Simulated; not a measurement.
## Al3Ir: single-point calculation

The run: single-point calculation of Al3Ir (P6₃/mmc, 8 atoms in the cell). Method and program: DFT PBE, scalar-relativistic, plane waves, PAW, no spin polarisation.

The structure derives from a Materials Project entry. Figures and captions count atoms from 1; the log counts them from 0 in places.

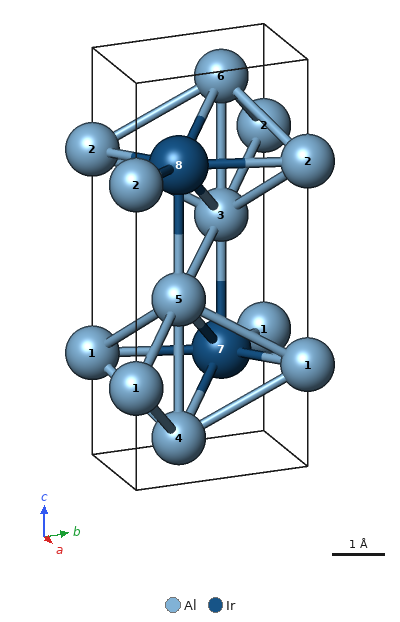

**Figure 1.** The structure (ball-and-stick view of the cell of the calculation, seen slightly off an axis; atoms are numbered from 1 in the order of the input). Near neighbours in the crystal (not all of them lie inside the picture): Al has 6 Al at 2.90 Å and 3 Ir at 2.56 Å; Al has 7 Al at 2.73 to 2.90 Å and 4 Ir at 2.65 to 2.90 Å; Ir has 11 Al at 2.56 to 2.90 Å.

Input:
```yaml
crystal:
  lattice:
    - [4.4345204685, 0.0, 0.0]
    - [-2.2172602342, 3.8404073793, 0.0]
    - [0.0, 0.0, 8.0387889983]
  atoms:
    - { symbol: Al, position: [0.0, 0.0, 0.25] }
    - { symbol: Al, position: [0.0, 0.0, 0.75] }
    - { symbol: Al, position: [0.33333333, 0.66666667, 0.57989058] }
    - { symbol: Al, position: [0.66666667, 0.33333333, 0.07989058] }
    - { symbol: Al, position: [0.66666667, 0.33333333, 0.42010942] }
    - { symbol: Al, position: [0.33333333, 0.66666667, 0.92010942] }
    - { symbol: Ir, position: [0.33333333, 0.66666667, 0.25] }
    - { symbol: Ir, position: [0.66666667, 0.33333333, 0.75] }
basis:
  ecutwfc: 420
  fft_grid_basis: typed
kpoints:
  mp_grid: { grid: [9, 9, 6] }
hamiltonian:
  xc: pbe
scf:
  occupations: { method: gaussian, width: 0.05 }
output:
  forces: true
  stress: true
  eigenvalues: true
  bader: true
  write_density: true
  volumetric_format: npy
  elf: true
```

Launch command:
```bash
dft run input.yaml --threads 2 --pin off --max-ram 4096MiB --backend cpu --events-out ev --progress --plain --runs-dir out
```

The program's output:
```
Engine: dft, aarch64-unknown-linux-gnu
Pseudopotentials: kind: paw
Pseudopotential: Al, paw, valence charge 3, recommended cutoff 420 eV (normal), Al.paw
Pseudopotential: Ir, paw, valence charge 17, recommended cutoff 420 eV (normal), Ir.paw
Functional definition: PBE
  parameter kappa = 0.804
  parameter beta = 0.06672455060314922
  exchange = pbe_x(kappa = kappa, mu = beta*pi^2/3)
  correlation = pbe_c(beta = beta)
Crystal: 8 atoms, lattice volume = 136.904 Å³
Basis set: ecut = 420 eV, 2697 PW (Γ), exchange–correlation on 60×60×108 points (8 copies of the dense FFT grid, shifted against one another)
Bands: 34, of which v1, the nominal top of the filled ones, is band 26 counted from 1 (25 counted from 0)
Symmetry: 24 space group operations
Space group: P63/mmc (ITA 194), of the structure as read, at distance tolerance 5.2e-5 Å
k-points: 48 of 486
Non-local potential: Al, projectors of the file, l = 0: 2, l = 1: 2, l = 2: 1
Non-local potential: Ir, projectors of the file, l = 0: 3, l = 1: 2, l = 2: 2, l = 3: 1
PAW form: soft (Blöchl's): semilocal exchange-correlation on the pseudo side does not see the compensation charge
PAW one-centre angular grid: Al, 110 points (default); XC on 64 Gauss nodes
PAW one-centre angular grid: Ir, 590 points (default); XC on 64 Gauss nodes
Initial density: superposition of atomic densities (neutral atoms: chi_scale 0, normalization atom), corrected by the library's trained network
Initial wavefunctions: pseudopotential atomic-orbital guess
Functional: x = pbe(κ = 0.804, μ = 0.2195149727645171), c = pbe(β = 0.06672455060314922)
SCF iter   1: F=—  HF=-27100.381267 eV  |F-HF|=—  |Δ(HF+E_count)|=         —  Δρ=4.19e-3  dr2=2.63e-2  ethr=1.77e-3  ⟨swp⟩=6.9  Hψ=7464  notcnv=0  defer=4
preconditioner: auto → Resta (q_TF=auto, 2.322 Å⁻¹)  ε∞=9.5  [insulator: Δε(μ)=0.049 eV  Ē_g=6.525 eV  σ=0.050 eV  W_gap=0.51  n_scr=34 (ndim 8)  ℏωp=19.0 eV  f_vac=0.000  D(μ)=1.65/eV (n_scr^D=2)  ε∞_Penn≈9.5]
SCF iter   2: F=—  HF=-27100.379327 eV  |F-HF|=—  |Δ(HF+E_count)|=   1.94e-3  Δρ=2.06e-3  dr2=4.99e-3  ethr=5.05e-5  ⟨swp⟩=1.4  Hψ=2135  notcnv=0  defer=13
SCF iter   3: F=—  HF=-27100.379049 eV  |F-HF|=—  |Δ(HF+E_count)|=   2.78e-4  Δρ=3.83e-4  dr2=1.99e-4  ethr=9.60e-6  ⟨swp⟩=2.5  Hψ=2271  notcnv=0  defer=13
SCF iter   4: F=—  HF=-27100.379072 eV  |F-HF|=—  |Δ(HF+E_count)|=   2.30e-5  Δρ=7.22e-5  dr2=5.41e-6  ethr=3.83e-7  ⟨swp⟩=2.3  Hψ=2326  notcnv=0  defer=13
SCF iter   5: F=—  HF=-27100.378882 eV  |F-HF|=—  |Δ(HF+E_count)|=   1.90e-4  Δρ=1.36e-5  dr2=2.76e-7  ethr=1.04e-8  ⟨swp⟩=2.0  Hψ=2358  notcnv=0  defer=13
SCF iter   6: F=-27100.378882 eV  HF=-27100.378882 eV  |F-HF|=5.17e-10  |Δ(HF+E_count)|=   1.36e-7  Δρ=2.37e-6  dr2=1.12e-8  ethr=1.92e-10  ⟨swp⟩=8.4  Hψ=6798  notcnv=0
SCF 1 converged in 6 iterations: F = -27100.378882 eV  dr2 = 1.12e-8
  greatest PAW one-centre occupation: 1.000 electrons in one spin orbital (limit 2), on the Ir atom at site 7 (counted from 0), in its partial waves of l = 0
```

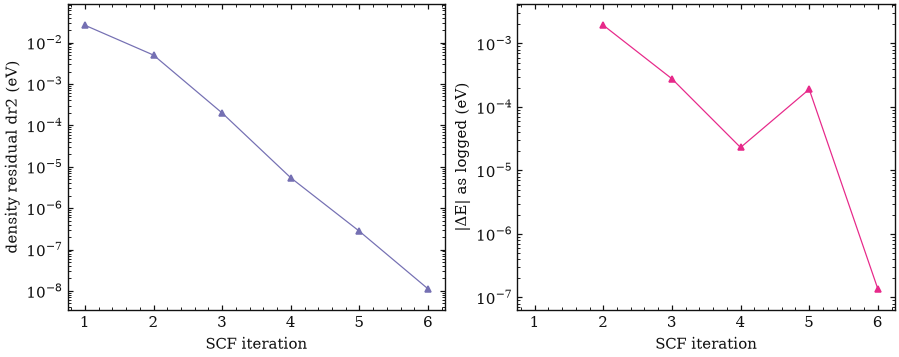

**Figure 2.** Convergence of the self-consistent field: density residual dr2 and size of the energy change against the SCF iteration. The residual falls at every step.

```
SCF converged after 6 iterations
Free energy (F): -27100.378882 eV
Harris-Foulkes:  -27100.378882 eV  (|F-HF|=5.17e-10)
Internal energy: -27100.377103 eV  (E = F + TS)
E sigma→0 (E₀):  -27100.377993 eV
Entropy (-TS):   -0.001779 eV (-0.222 meV/atom)
Fermi energy:    11.115868 eV
--- Per-component energies (eV) ---
  E_band       = -543.554575
  E_kinetic    = 1376.640068
  E_local      = -4754.767447  (includes V_loc(G=0)·N_el)
  E_nonlocal   = 201.691734
  E_hartree    = 1944.665967
  E_xc         = -772.558978
  E_vxc        = -771.765007  (∫ρ·V_xc dr)
  E_paw        = -21249.644135  (= ΣΔE_a)
  E_vpaw       = -484.686351  (= ΣTr[D̂ρ^β])
  E_aug_tail   = 0.000114  (compensation charges beyond the density's cutoff)
  E_ewald      = -3846.404425
  E_smearing   = -0.001779  (= −TS)
  E_closure    = 0.000000  (closes the sum)
  Σ components = -27100.378882   (vs F -27100.378882, Δ=0.00e0)
--- Forces (eV/Å), atoms counted from 1 ---
  atom   1  Al     0.00000000    -0.00000000     0.00000000
  atom   2  Al     0.00000000     0.00000000     0.00000000
  atom   3  Al    -0.00000000    -0.00000000    -0.13642446
  atom   4  Al    -0.00000000     0.00000000    -0.13642446
  atom   5  Al     0.00000000     0.00000000     0.13642446
  atom   6  Al     0.00000000    -0.00000000     0.13642446
  atom   7  Ir     0.00000000     0.00000000     0.00000000
  atom   8  Ir    -0.00000000    -0.00000000     0.00000000
  max |Σ_I F_I| component: 1.66e-17 eV/Å
--- Stress (GPa, compression-positive) ---
      -11.906176      -0.000000       0.000000
       -0.000000     -11.906176       0.000000
        0.000000       0.000000     -10.611803
  P = ⅓ Tr σ = -11.4747 GPa (-114.747 kbar)
--- Band table (eV; the first three rows and the last of 48) ---
  k-point 0: bands = ["-81.3993", "-81.3993", "-38.3161", "-38.3155", "-38.2644", "-38.2644", "-38.2643", "-38.2643", "0.1686", "1.8917", "3.2270", "5.8589", "6.4471", "6.4471", "6.5526", "6.5526", "7.3585", "7.4365", "7.4365", "8.0446", "8.0446", "9.6283", "10.6504", "10.6504", "11.1786", "11.5913", "12.5491", "12.5491", "13.2411", "13.2628", "13.5738", "13.5738", "13.7552", "13.7552"]
  k-point 1: bands = ["-81.3993", "-81.3993", "-38.3161", "-38.3155", "-38.2644", "-38.2644", "-38.2643", "-38.2643", "0.2344", "1.6246", "3.5572", "5.7361", "6.4465", "6.4465", "6.5385", "6.5385", "7.4484", "7.4835", "7.4835", "8.0123", "8.0123", "9.3437", "10.7143", "10.7143", "11.2354", "11.5074", "12.2569", "12.2569", "12.8179", "13.5986", "13.5986", "13.7573", "13.7573", "13.9887"]
  k-point 2: bands = ["-81.3993", "-81.3993", "-38.3160", "-38.3156", "-38.2644", "-38.2644", "-38.2644", "-38.2644", "0.4295", "1.1635", "4.1904", "5.3819", "6.4515", "6.4515", "6.5051", "6.5051", "7.6074", "7.6074", "7.7197", "7.9152", "7.9152", "8.7565", "10.9175", "10.9175", "11.2080", "11.3381", "11.7415", "11.7415", "13.1283", "13.6523", "13.6523", "13.7391", "13.7391", "14.2527"]
  k-point 47: bands = ["-81.3993", "-81.3993", "-38.3157", "-38.3157", "-38.2654", "-38.2654", "-38.2652", "-38.2652", "3.6866", "3.6866", "4.0249", "4.0249", "4.3697", "4.3697", "6.6642", "6.6642", "6.7691", "6.7691", "7.7223", "7.7223", "7.7812", "7.7812", "8.6202", "8.6202", "9.0165", "9.0165", "11.7353", "11.7353", "12.1262", "12.1262", "14.8298", "14.8298", "15.1962", "15.1962"]
--- Bader charges: 8 sites ---
  site symbol  charge [e]  shift [e]
     0     Al      1.6866     0.0005
     1     Al      1.6866     0.0005
     2     Al      1.3759     0.0001
     3     Al      1.3759     0.0001
     4     Al      1.3759     0.0001
     5     Al      1.3759     0.0001
     6     Ir     -4.4384     0.0003
     7     Ir     -4.4384     0.0003
  estimated error of the sums over rays = 4.2e-4 e
```

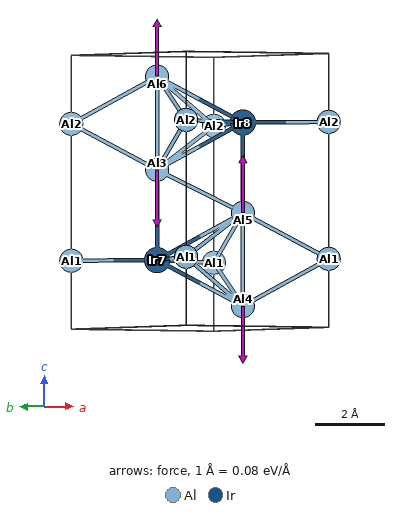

**Figure 3.** Forces on the atoms as pink arrows (ball-and-stick view of the cell of the calculation, seen at an oblique angle; atoms are numbered from 1 in the order of the input). The largest act on Al3, Al4, Al5, Al6 (0.14 eV/Å). The geometry is not a stationary point of this energy.

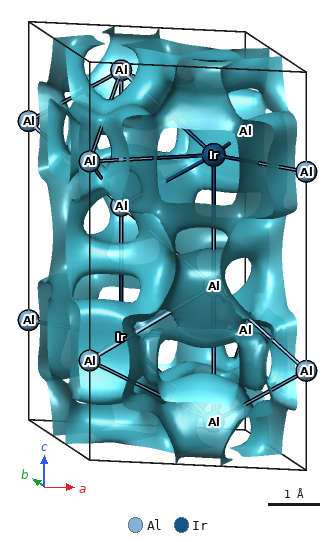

**Figure 4.** Isosurface of the ELF at 0.5 (cyan), seen slightly off an axis. Only the valence region is drawn (cores and ρ < 0.01 e/Å³ removed). Sticks mark near contacts. The outline is the cell set on symmetry axes. Values along the shortest contacts: Al–Ir (2.56 Å): the ELF is about 0.55 at the midpoint. Al–Al (2.73 Å): the ELF is about 0.45 at the midpoint. In a PAW calculation such maps are meaningful between the atoms, not at the nuclei.

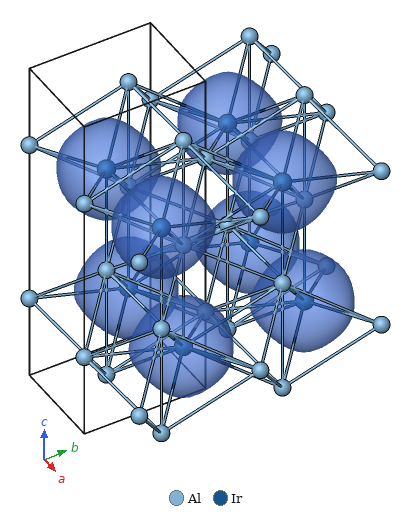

**Figure 5.** Isosurface of the valence pseudo-density at 0.4 e/Å³ (blue), seen slightly off an axis. Sticks mark near contacts. The outline is the cell set on symmetry axes. At this value the density breaks into separate islands; it holds about 55 % of the electrons treated as valence (semicore included). It is pinched off along the Al–Ir (2.56 Å), Al–Al (2.73 Å), Al–Ir (2.65 Å) and Al–Al (2.86 Å) contacts. On the grid the lowest density along these lines, outside the cores, is 0.32 e/Å³ (Al–Ir, 2.56 Å), 0.19 e/Å³ (Al–Al, 2.73 Å), 0.28 e/Å³ (Al–Ir, 2.65 Å) and 0.19 e/Å³ (Al–Al, 2.86 Å).

Summary:

```tsv
quantity	value
outcome	converged
space group (tolerance 0.01 Å)	P6₃/mmc (194)
electrons treated	52
free energy	−27100.3789 eV
Fermi energy	11.116 eV
gap on the k-point mesh	none (metallic)
pressure	−11.47 GPa
largest force (length of the vector)	0.136 eV/Å
hardware	2 threads of Arm Neoverse N1, 16 GiB of memory available, shared host
wall time	84 s (CPU time 2.8 min)
peak memory	0.48 GiB
```

Notes:

Spin–orbit coupling is left out, which matters for Ir. The cell is under a tension of 11.5 GPa at this level, so it is not at its equilibrium volume.
